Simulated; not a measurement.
**The vacancy V_Ca in CaO (Fm-3m) at charge −1**

Wanted: the geometry of V_Ca at charge −1 in CaO (Fm-3m), and the states that it brings. We take a cell of 54 host atoms with 1 Ca taken out.

Method: plane-wave PAW DFT, r2SCAN; relaxation and single points of a defect supercell at fixed charge in a uniform background.

## Step 1: The structure

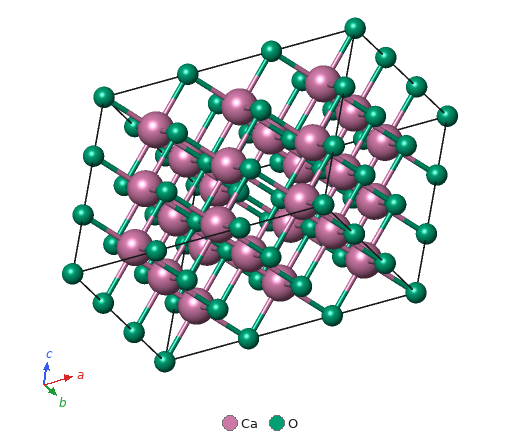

The cell as given, from a free direction (calcium pink, oxygen teal). Bonds to atoms that aren't drawn are left out. Some periodic images of atoms are drawn too.

The cell holds 53 atoms: 26 Ca and 27 O. Cell: a = 10.020 Å, b = 10.020 Å, c = 10.020 Å, α = 60.0°, β = 60.0°, γ = 60.0°. It derives from CaO (space group Fm-3m). Nearest the centre at fractional (0.667, 0.667, 0.333): O28 at 2.36 Å, O32 at 2.36 Å, O44 at 2.36 Å, O34 at 2.36 Å, O50 at 2.36 Å, O46 at 2.36 Å, Ca15 at 3.34 Å, Ca39 at 3.34 Å. The cell carries charge −1.

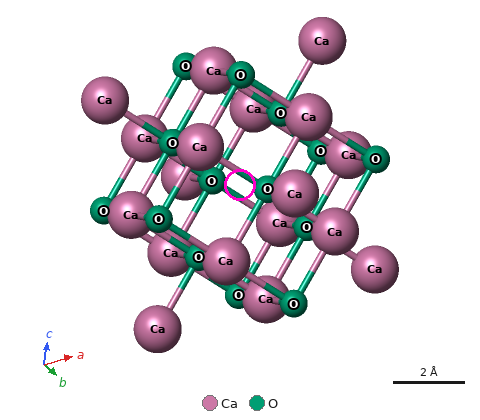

The atoms within 5 Å of the centre. A ring marks the centre wherever it is empty.

Screening for the image-charge correction: ε∞ = 3.85, ε0 = 16.67, computed on the host (DFPT, PBEsol, on the r2SCAN cell), and a cell off the functional's own equilibrium shifts the ionic part.

The relaxed host is scaled by −1.5 % along all axes; the dielectric constants are those of the unstrained host.

The cell's shortest repeat is 10.0 Å.

The run is spin-polarised, with the moment locked to 1 μB.

## Step 2: Relaxation, r2SCAN

Each atom starts 0.05 Å or so off its site in a random direction: a symmetric start keeps its symmetry, and would miss off-centre moves and Jahn–Teller distortions. Forces are taken at one point at (¼, ¼, ¼). The cell holds 1 electron more than the neutral one, with a uniform background that keeps it neutral on the whole. The electron count is odd, so at least one spin is unpaired; this run locks the moment at 1 μB.

qm1_M1.relax/input.yaml

```yaml
crystal:
  lattice:
    - [0.0, 7.085181, 7.085181]
    - [7.085181, 0.0, 7.085181]
    - [7.085181, 7.085181, 0.0]
  atoms:
    - { symbol: Ca, position: [0.0, 0.0, 0.0] }
    - { symbol: O, position: [0.16666667, 0.16666667, 0.16666667] }
    - { symbol: Ca, position: [0.0, 0.0, 0.33333333] }
    - { symbol: O, position: [0.16666667, 0.16666667, 0.5] }
    - { symbol: Ca, position: [0.0, 0.0, 0.66666667] }
    - { symbol: O, position: [0.16666667, 0.16666667, 0.83333333] }
    - { symbol: Ca, position: [0.0, 0.33333333, 0.0] }
    - { symbol: O, position: [0.16666667, 0.5, 0.16666667] }
    - { symbol: Ca, position: [0.0, 0.33333333, 0.33333333] }
    - { symbol: O, position: [0.16666667, 0.5, 0.5] }
    - { symbol: Ca, position: [0.0, 0.33333333, 0.66666667] }
    - { symbol: O, position: [0.16666667, 0.5, 0.83333333] }
    - { symbol: Ca, position: [0.0, 0.66666667, 0.0] }
    - { symbol: O, position: [0.16666667, 0.83333333, 0.16666667] }
    - { symbol: Ca, position: [0.0, 0.66666667, 0.33333333] }
    - { symbol: O, position: [0.16666667, 0.83333333, 0.5] }
    - { symbol: Ca, position: [0.0, 0.66666667, 0.66666667] }
    - { symbol: O, position: [0.16666667, 0.83333333, 0.83333333] }
    - { symbol: Ca, position: [0.33333333, 0.0, 0.0] }
    - { symbol: O, position: [0.5, 0.16666667, 0.16666667] }
    - { symbol: Ca, position: [0.33333333, 0.0, 0.33333333] }
    - { symbol: O, position: [0.5, 0.16666667, 0.5] }
    - { symbol: Ca, position: [0.33333333, 0.0, 0.66666667] }
    - { symbol: O, position: [0.5, 0.16666667, 0.83333333] }
    - { symbol: Ca, position: [0.33333333, 0.33333333, 0.0] }
    - { symbol: O, position: [0.5, 0.5, 0.16666667] }
    - { symbol: Ca, position: [0.33333333, 0.33333333, 0.33333333] }
    - { symbol: O, position: [0.5, 0.5, 0.5] }
    - { symbol: Ca, position: [0.33333333, 0.33333333, 0.66666667] }
    - { symbol: O, position: [0.5, 0.5, 0.83333333] }
    - { symbol: Ca, position: [0.33333333, 0.66666667, 0.0] }
    - { symbol: O, position: [0.5, 0.83333333, 0.16666667] }
    - { symbol: Ca, position: [0.33333333, 0.66666667, 0.33333333] }
    - { symbol: O, position: [0.5, 0.83333333, 0.5] }
    - { symbol: Ca, position: [0.33333333, 0.66666667, 0.66666667] }
    - { symbol: O, position: [0.5, 0.83333333, 0.83333333] }
    - { symbol: Ca, position: [0.66666667, 0.0, 0.0] }
    - { symbol: O, position: [0.83333333, 0.16666667, 0.16666667] }
    - { symbol: Ca, position: [0.66666667, 0.0, 0.33333333] }
    - { symbol: O, position: [0.83333333, 0.16666667, 0.5] }
    - { symbol: Ca, position: [0.66666667, 0.0, 0.66666667] }
    - { symbol: O, position: [0.83333333, 0.16666667, 0.83333333] }
    - { symbol: Ca, position: [0.66666667, 0.33333333, 0.0] }
    - { symbol: O, position: [0.83333333, 0.5, 0.16666667] }
    - { symbol: Ca, position: [0.66666667, 0.33333333, 0.33333333] }
    - { symbol: O, position: [0.83333333, 0.5, 0.5] }
    - { symbol: Ca, position: [0.66666667, 0.33333333, 0.66666667] }
    - { symbol: O, position: [0.83333333, 0.5, 0.83333333] }
    - { symbol: Ca, position: [0.66666667, 0.66666667, 0.0] }
    - { symbol: O, position: [0.83333333, 0.83333333, 0.16666667] }
    - { symbol: O, position: [0.83333333, 0.83333333, 0.5] }
    - { symbol: Ca, position: [0.66666667, 0.66666667, 0.66666667] }
    - { symbol: O, position: [0.83333333, 0.83333333, 0.83333333] }
  host:
    repeats: [3, 3, 3]
    atoms:
      - { symbol: Ca, position: [0.0, 0.0, 0.0] }
      - { symbol: O, position: [0.5, 0.5, 0.5] }
total_charge: -1
basis:
  ecutwfc: 500
  xc_grid: 2
hamiltonian:
  xc: r2scan
  pseudopotentials: { kind: paw, paw: { folder: soft_1 } }
kpoints:
  mp_grid: { grid: [1, 1, 1], shift: [0.25, 0.25, 0.25] }
magnetization:
  spin_polarized: true
  initial_magnetization: 1
  spin_locking: { lock_magnetization: hard }
scf:
  occupations: { method: fixed }
  max_iter: 60
output:
  forces: true
  charged_corrections:
    epsilon: 3.85
    static_epsilon: 16.67
    defect_position: [0.666667, 0.666667, 0.333333]
relax:
  f_tol: 0.02
  max_steps: 80
  random_displacement: { amplitude: 0.05, seed: 3787 }
checkpoint:
  write: "../qm1_M1.relax.run"
  compress: false
  write_wavefunctions: true
  write_every: 100000
```

Run with:

```console
dft run input.yaml --threads 4 --pin off --max-ram 15073MiB --backend cpu --events-out ev --progress --plain --runs-dir out
```

Numbers of over 12 decimals in the logs are rounded to 6 here.

Log:

```text
[... repeated set-up lines and file paths are left out, and long positions are rounded to six places ...]
Warning: This run holds its total moment fixed (magnetization.spin_locking.lock_magnetization: hard) and mixes its density by anderson or broyden (scf.mixing.algorithm, typed or taken by auto). [...]
Engine: dft, aarch64-unknown-linux-gnu
Pseudopotentials: kind: paw
Pseudopotential: Ca, paw, valence charge 10, recommended cutoff 500 eV (meta_gga), soft_1/Ca.paw
Pseudopotential: O, paw, valence charge 6, recommended cutoff 500 eV (meta_gga), soft_1/O.paw
Functional definition: r2SCAN
  parameter k0 = 0.174
  parameter k1 = 0.065
  parameter a1 = 4.9479
  exchange = r2scan_x(k0 = k0, k1 = k1, a1 = a1)
  correlation = r2scan_c
Crystal: 53 atoms, lattice volume = 711.349 Å³
Basis set: ecut = 500 eV, 18149 PW (Γ), exchange–correlation on 150×150×150 points (8 copies of the dense FFT grid, shifted against one another)
Bands: 265, of which v1, the nominal top of the filled ones, is band 212 counted from 1 (211 counted from 0)
Symmetry: 1 space group operations
k-points: 1
Non-local potential: Ca, projectors of the file, l = 0: 3, l = 1: 2, l = 2: 2
Non-local potential: O, projectors of the file, l = 0: 2, l = 1: 2, l = 2: 1
PAW form: soft (Blöchl's): semilocal exchange-correlation on the pseudo side does not see the compensation charge
PAW frozen core: Ca, regenerated for the run's functional (the file was generated under x = pbe(κ = 0.804, μ = 0.219515), c = pbe(β = 0.066725))
PAW frozen core: O, regenerated for the run's functional (the file was generated under x = pbe(κ = 0.804, μ = 0.219515), c = pbe(β = 0.066725))
PAW one-centre angular grid: Ca, 302 points (default); XC on 160 Gauss nodes
PAW one-centre angular grid: O, 302 points (default); XC on 160 Gauss nodes
Initial density: superposition of atomic densities (chi_scale 0.1, normalization cell, long waves kept (reshape's long-wave potential 0.28 eV rms))
Starting moments: Σ|m| = 1 μB on 53 of 53 sites
Initial wavefunctions: pseudopotential atomic-orbital guess
Functional: x = r2scan, c = r2scan; τ floored in thin density (d = 2e-4 eV/Å³)
SCF iter   1: F=—  HF=-62804.365576 eV  |F-HF|=—  |Δ(HF+E_count)|=         —  Δρ=4.79e-2 (↑4.39e-2 ↓4.79e-2)  dr2=5.79e1  dr2_τ=3.77e-1  dr2_m=2.21e-1  M=1.000 μB ∫|m|=1.078 μB  β_m=1.20  ethr=3.10e-3  ⟨swp⟩=5.0  Hψ=1656  notcnv=0  defer=106
preconditioner: auto → Resta (q_TF=auto, 2.502 Å⁻¹)  ε∞=3.1  [insulator: Δε(μ)=0.043 eV  Ē_g=18.350 eV  n_scr=168 (ndim 8)  ℏωp=26.8 eV  f_vac=0.001  ε∞_Penn≈3.1]
spin=Collinear: Resta preconditioning applied to the charge; magnetization (m = ρ↑ − ρ↓) channel mixes plain (no charge-response kernel on spin).
SCF iter   2: F=—  HF=-62798.239048 eV  |F-HF|=—  |Δ(HF+E_count)|=    6.13e0  Δρ=1.97e-2 (↑1.90e-2 ↓1.97e-2)  dr2=1.14e1  dr2_τ=2.39e-1  dr2_m=5.97e-2  M=1.000 μB ∫|m|=1.151 μB  β_m=1.20  ethr=3.10e-3  ⟨swp⟩=6.5  Hψ=1008  notcnv=0  defer=103  κ⁻¹=1.0e0(r=1)
SCF iter   3: F=—  HF=-62798.018301 eV  |F-HF|=—  |Δ(HF+E_count)|=   2.21e-1  Δρ=1.69e-2 (↑1.23e-2 ↓1.69e-2)  dr2=6.16e0  dr2_τ=7.47e-2  dr2_m=2.36e-1  M=1.000 μB ∫|m|=1.215 μB  β_m=1.20  ethr=2.69e-3  ⟨swp⟩=4.0  Hψ=981  notcnv=0  defer=102  κ⁻¹=8.8e-2(r=2)
SCF iter   4: F=—  HF=-62798.553940 eV  |F-HF|=—  |Δ(HF+E_count)|=   5.36e-1  Δρ=1.54e-2 (↑9.41e-3 ↓1.54e-2)  dr2=3.92e0  dr2_τ=6.51e-2  dr2_m=3.09e-1  M=1.000 μB ∫|m|=1.235 μB  β_m=1.20  ethr=1.46e-3  ⟨swp⟩=2.0  Hψ=679  notcnv=0  defer=99  κ⁻¹=8.3e-2(r=3)
SCF iter   5: F=—  HF=-62798.898047 eV  |F-HF|=—  |Δ(HF+E_count)|=   3.44e-1  Δρ=1.23e-2 (↑7.01e-3 ↓1.23e-2)  dr2=2.23e0  dr2_τ=4.11e-2  dr2_m=2.02e-1  M=1.000 μB ∫|m|=1.245 μB  β_m=1.20  ethr=9.28e-4  ⟨swp⟩=2.0  Hψ=618  notcnv=0  defer=100  κ⁻¹=3.6e-2(r=4)
SCF iter   6: F=—  HF=-62799.240618 eV  |F-HF|=—  |Δ(HF+E_count)|=   3.43e-1  Δρ=1.11e-2 (↑3.43e-3 ↓1.11e-2)  dr2=1.31e0  dr2_τ=2.34e-2  dr2_m=1.88e-1  M=1.000 μB ∫|m|=1.242 μB  β_m=1.20  ethr=5.27e-4  ⟨swp⟩=2.0  Hψ=677  notcnv=0  defer=100  κ⁻¹=7.5e-3(r=5)
SCF iter   7: F=—  HF=-62799.287566 eV  |F-HF|=—  |Δ(HF+E_count)|=   4.69e-2  Δρ=1.19e-2 (↑2.65e-3 ↓1.19e-2)  dr2=1.44e0  dr2_τ=2.66e-2  dr2_m=2.24e-1  M=1.000 μB ∫|m|=1.251 μB  β_m=1.20  ethr=3.09e-4  ⟨swp⟩=2.0  Hψ=609  notcnv=0  defer=103  κ⁻¹=4.6e-3(r=6)
SCF iter   8: F=—  HF=-62799.282771 eV  |F-HF|=—  |Δ(HF+E_count)|=   4.79e-3  Δρ=1.03e-2 (↑1.90e-3 ↓1.03e-2)  dr2=1.04e0  dr2_τ=1.91e-2  dr2_m=1.67e-1  M=1.000 μB ∫|m|=1.244 μB  β_m=1.20  ethr=3.09e-4  ⟨swp⟩=2.0  Hψ=534  notcnv=0  defer=102  κ⁻¹=3.1e-3(r=7)
SCF iter   9: F=—  HF=-62799.273359 eV  |F-HF|=—  |Δ(HF+E_count)|=   9.41e-3  Δρ=9.28e-3 (↑1.58e-3 ↓9.28e-3)  dr2=8.31e-1  dr2_τ=1.50e-2  dr2_m=1.37e-1  M=1.000 μB ∫|m|=1.223 μB  β_m=1.20  ethr=2.45e-4  ⟨swp⟩=2.0  Hψ=451  notcnv=0  defer=100  κ⁻¹=1.7e-3(r=8)
SCF iter  10: F=—  HF=-62799.276606 eV  |F-HF|=—  |Δ(HF+E_count)|=   3.25e-3  Δρ=7.55e-3 (↑1.27e-3 ↓7.55e-3)  dr2=5.67e-1  dr2_τ=9.68e-3  dr2_m=9.09e-2  M=1.000 μB ∫|m|=1.212 μB  β_m=1.20  ethr=1.96e-4  ⟨swp⟩=2.0  Hψ=500  notcnv=0  defer=100  κ⁻¹=2.2e-3(r=8)
[...]
relax step   9: F+E_penalty+E_count = -62801.25790849 eV  Δ(F+E_penalty+E_count) = -2.785e-5 eV  max|allowed force component| = 4.154e-3 eV/Å  Δτ_max = 0.0012 Å  (13 SCF iters, accepted)
[...]
relax step  10: F+E_penalty+E_count = -62801.25792957 eV  Δ(F+E_penalty+E_count) = -2.108e-5 eV  max|allowed force component| = 6.149e-3 eV/Å  Δτ_max = 0.0014 Å  (13 SCF iters, accepted)
NSCF: frozen V_eff on 1 k-points
the band table was solved once a step of the walk had ended and its energy, with any forces and stress, was formed, with the checks that follow a solve (2496 applications of the Hamiltonian). They found nothing against the state; [...]
iter 1 solved again at ethr=1.00e-12 eV; its pass at ethr=3.10e-3 eV (dr2=3.78e-9 eV) is discarded
SCF iter   1: F=—  HF=-62801.257930 eV  |F-HF|=—  |Δ(HF+E_count)|=         —  Δρ=5.76e-7 (↑4.95e-7 ↓5.76e-7)  dr2=3.83e-9  dr2_τ=8.23e-11  dr2_m=1.69e-10  M=1.000 μB ∫|m|=1.228 μB  β_m=1.20  ethr=1.00e-12  ⟨swp⟩=2.0  Hψ=1892  notcnv=0
SCF iter   2: F=-62801.257930 eV  HF=-62801.257930 eV  |F-HF|=1.22e-9  |Δ(HF+E_count)|=   1.05e-9  Δρ=4.82e-7 (↑3.68e-7 ↓4.82e-7)  dr2=2.66e-9  dr2_τ=4.28e-11  dr2_m=1.06e-10  M=1.000 μB ∫|m|=1.228 μB  ethr=1.00e-12  ⟨swp⟩=2.0  Hψ=752  notcnv=0
SCF 11 converged in 2 iterations: F = -62801.257930 eV  dr2 = 2.66e-9
NSCF: frozen V_eff on 1 k-points
the band table was solved once a step of the walk had ended and its energy, with any forces and stress, was formed, with the checks that follow a solve (1779 applications of the Hamiltonian). They found nothing against the state; [...]
SCF converged after 2 iterations
Stability not checked: this state was not tested for a lower state beside it, because the mixer in use, unlike msr1, does not test its closes by its own steps (another_mixer; see scf.mixing.algorithm and scf.lower_state_search)
Magnetization: 1.0000 μB (212.0000 up, 211.0000 down)
Absolute magnetization: 1.2308 μB (∫|ρ↑−ρ↓|, with the PAW one-centre terms)
Spin contamination: 0.0030 ħ² per cell (⟨S²⟩ above its minimum at these occupations)
Per-site moments (μB) at R_I (Å): [(-0.00122292, 0.912900), (0.031459, 0.973382), (-0.000753167, 0.972954), [... 50 left out ...]
Free energy (F): -62801.257930 eV
Harris-Foulkes:  -62801.257930 eV  (|F-HF|=1.22e-9)
Internal energy: -62801.257930 eV  (E = F + TS)
E sigma→0 (E₀):  -62801.257930 eV
Fermi energy:    7.567974 (↑ 7.485511, ↓ 7.567974) eV
--- Per-component energies (eV) ---
  E_band       = -2859.022489
  E_kinetic    = 11318.433696
  E_local      = -23878.445583  (includes V_loc(G=0)·N_el)
  E_nonlocal   = 3735.049199
  E_hartree    = 8036.386849
  E_xc         = -5293.497068
  E_vxc        = -7538.046980  (∫ρ·V_xc dr)
  E_paw        = -27102.262160  (= ΣΔE_a)
  E_vpaw       = -3030.657228  (= ΣTr[D̂ρ^β])
  E_aug_tail   = 0.007512  (compensation charges beyond the density's cutoff)
  E_vtau       = 461.862994  (kinetic-family band-sum trace: ∫τ·v_τ [+ j·A + Jᵃ·Aᵃ] dr)
  E_ewald      = -29610.330660
  E_core_change = -6.599714  (= ΣΔE_core)
  E_smearing   = -0.000000  (= −TS)
  E_closure    = -0.000000  (closes the sum)
  E_deformation_potential = -19.605419  (in the stress; not in F)
  Σ components = -62801.257930   (vs F -62801.257930, Δ=0.00e0)
--- Forces (eV/Å), atoms counted from 1 ---
  atom   1  Ca     0.00074653     0.00293735     0.00486434
  atom   2  O     -0.00338528     0.00018565     0.00012278
  [... 25 atoms left out ...]
  atom  28  O     -0.00053348     0.00134356    -0.00037424
  [... 3 atoms left out ...]
  atom  32  O     -0.00046280     0.00277709     0.00002242
  [... 1 atom left out ...]
  atom  34  O      0.00010092     0.00101740    -0.00120804
  atom  35  Ca     0.00450367    -0.00111092     0.00352842
  [... 8 atoms left out ...]
  atom  44  O     -0.00286159     0.00044926    -0.00158211
  atom  45  Ca    -0.00166340     0.00031439     0.00201087
  atom  46  O     -0.00063443     0.00134802    -0.00135895
  atom  47  Ca     0.00003193     0.00307650     0.00017394
  [... 2 atoms left out ...]
  atom  50  O      0.00140164    -0.00028821    -0.00192650
  [... 1 atom left out ...]
  atom  52  Ca     0.00182257    -0.00042670     0.00025385
  [... 1 atom left out ...]
  max |Σ_I F_I| component: 2.08e-2 eV/Å
--- Charged-cell corrections in eV (Makov–Payne, q = -1.000 e, ε = 16.670) ---
  F (periodic)     = -62801.257930  (uncorrected; the corrections below are reported, never added to it)
  E_corr1          = +0.139743  (monopole, q²α_M/2εL)
  F Makov-Payne    = -62801.118186  (F + E_corr1; no measured alignment; for a localised charge, not one spread in a band: unchecked)
  no potential alignment in this run, which stands beside a crystal: run the host's input off dft write-host-input, and read the two finished runs by dft place-levels (neither reads a slab, a wire or a sheet, whose cell leaves a vacuum)
--- Band table (eV) ---
  k-point 0 ↑: bands = ["-31.3777", "-31.3500", "-31.3186", "-31.3141", [... 257 left out ...] "16.1877", "16.2000", "16.2760", "16.2823"]
  k-point 0 ↓: bands = ["-31.3791", "-31.3512", "-31.3201", "-31.3152", [... 257 left out ...] "16.1901", "16.2026", "16.2844", "16.2926"]
--- Relaxed structure (10 steps of the walk, 10 accepted, 0 SCFs on fresh bases) ---
  F+E_penalty+E_count = -62801.25792957 eV   max|allowed force component| = 6.149e-3 eV/Å
  atoms:
    - { symbol: Ca, position: [0.000775, 0.000360, -0.000354] }
    - { symbol: O, position: [0.166767, 0.166438, 0.167540] }
    [... 25 atoms left out ...]
    - { symbol: O, position: [0.489039, 0.488616, 0.511398] }
    [... 3 atoms left out ...]
    - { symbol: O, position: [0.488790, 0.843993, 0.156190] }
    [... 1 atom left out ...]
    - { symbol: O, position: [0.489294, 0.844225, 0.511335] }
    - { symbol: Ca, position: [0.340107, 0.665449, 0.660584] }
    [... 8 atoms left out ...]
    - { symbol: O, position: [0.844437, 0.488449, 0.156264] }
    - { symbol: Ca, position: [0.665944, 0.339381, 0.334758] }
    - { symbol: O, position: [0.844859, 0.488734, 0.511330] }
    - { symbol: Ca, position: [0.666206, 0.339619, 0.660468] }
    [... 2 atoms left out ...]
    - { symbol: O, position: [0.844745, 0.844035, 0.156148] }
    [... 1 atom left out ...]
    - { symbol: Ca, position: [0.667125, 0.666190, 0.660978] }
    [... 1 atom left out ...]
```

Wall time 7.8 min (4 threads of Arm Neoverse V2, shared host); peak memory 3 GiB; 31 min of CPU time.

Relaxation path:

| step | energy less that of the first step (eV) | largest force component (eV/Å) |
| --- | --- | --- |
| 1 | 0.0000 | 1.8738 |
| 2 | -1.8015 | 0.4138 |
| 3 | -1.9781 | 0.0743 |
| 4 | -1.9811 | 0.0517 |
| 5 | -1.9811 | 0.0756 |
| 6 | -1.9823 | 0.0039 |
| 7 | -1.9823 | 0.0039 |
| 8 | -1.9824 | 0.0031 |
| 9 | -1.9824 | 0.0042 |
| 10 | -1.9824 | 0.0061 |

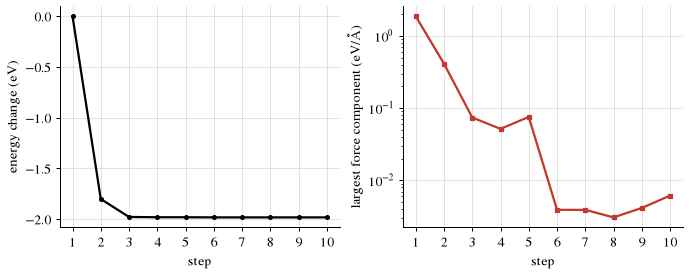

Energy and largest force along the relaxation.

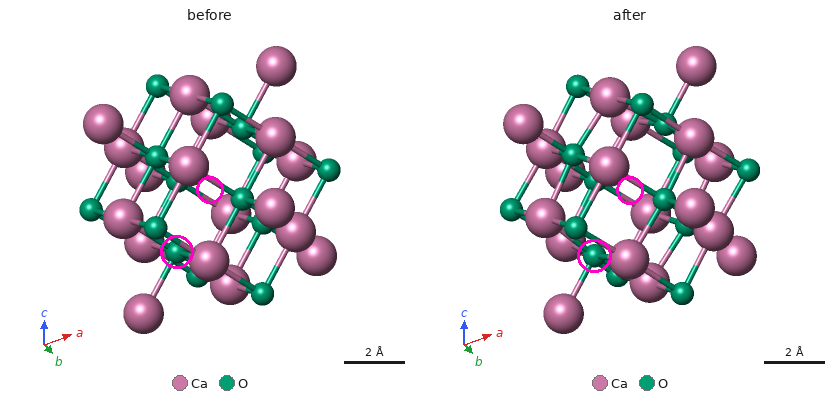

Before and after: the atoms that start within 5 Å of the centre. O32, which moves most, is ringed if it is among them. A ring with no atom in it marks the empty centre.

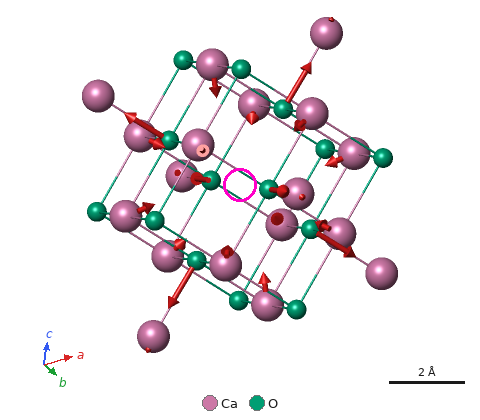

Displacements in the relaxation from the typed sites near the centre, exaggerated, the mean shift taken out; the longest in the cell stands for 0.16 Å. A ring marks the centre wherever it is empty.

The atoms that moved most (Å, from the sites as typed, ahead of the random displacement, the mean shift of all atoms taken out):

| atom | dx | dy | dz | length |
| --- | --- | --- | --- | --- |
| O32 | 0.000 | -0.159 | -0.003 | 0.159 |
| O50 | 0.000 | 0.001 | 0.158 | 0.158 |
| O28 | -0.001 | -0.002 | -0.157 | 0.157 |
| O46 | 0.000 | 0.157 | 0.003 | 0.157 |
| O34 | 0.157 | 0.000 | 0.002 | 0.157 |
| O44 | -0.156 | 0.000 | -0.002 | 0.156 |
| Ca47 | 0.000 | -0.052 | 0.042 | 0.067 |
| Ca37 | 0.000 | 0.052 | -0.042 | 0.067 |

The largest force component ends at 0.0061 eV/Å, within the tolerance of 0.02 eV/Å. The energy fell by 1.98 eV, counted from the randomly displaced start.

Neighbours of the ideal centre at the end:

| atom | distance (Å) |
| --- | --- |
| O32 | 2.515 |
| O44 | 2.517 |
| O50 | 2.518 |
| O34 | 2.519 |
| O28 | 2.520 |
| O46 | 2.524 |
| Ca37 | 3.269 |
| Ca33 | 3.273 |
| Ca13 | 3.273 |
| Ca39 | 3.275 |
| Ca49 | 3.275 |
| Ca21 | 3.275 |
| Ca35 | 3.276 |
| Ca45 | 3.276 |
| Ca47 | 3.277 |
| Ca15 | 3.278 |

(Continued in part 2 of 2.)

[Logs are printed without paths, hosts, clocks, repeated set-up lines and the standing remarks that a program may print on its own settings, such as how far it seeks lower states.]

[Hosts, paths, dates, database ids (printed as entryN), source tags and the programs' standing remarks are cut or masked in the printed files.]

[A defect's name tells the site on which it was built; relaxed atoms can leave that site.]

[For some hosts the program warned that the k-mesh of the response run may be too coarse for force constants and the static dielectric constant; such warnings are not shown here.]
